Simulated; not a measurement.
# NaNiO₂: which moments are parallel?

NaNiO₂ in the monoclinic space group C2/c. Collinear spins, LDA+U. Red arrows stand for moments up, blue ones for moments down; the arrows' direction in space is only a way to draw them. Other atoms are drawn small. Thin lines mark a cell that repeats in the calculation.

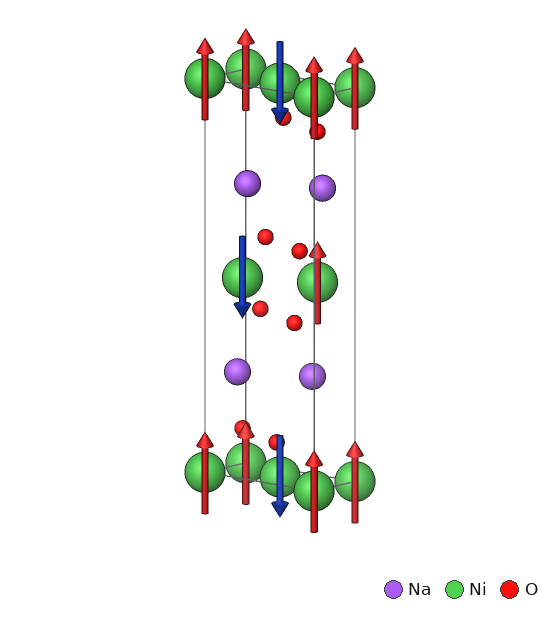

The Ni atoms carry 0.95 μB each, as the program attributes them to the atoms. Counted once each, as many moments point up as down, so the order is antiferromagnetic; the picture shows some atoms more than once. Seen from any one Ni atom, all four Ni at 2.96 Å are antiparallel; both Ni at 3.04 Å are parallel; both Ni at 5.10 Å are parallel. One run doesn't tell whether another order has a lower energy.

Cost of the run (SCF, LDA+U, spin-polarised, NaNiO2, 16 atoms, k-mesh 6×10×3, cutoff 420 eV): 71 s of wall time on 4 threads of Arm Neoverse V2, shared host.
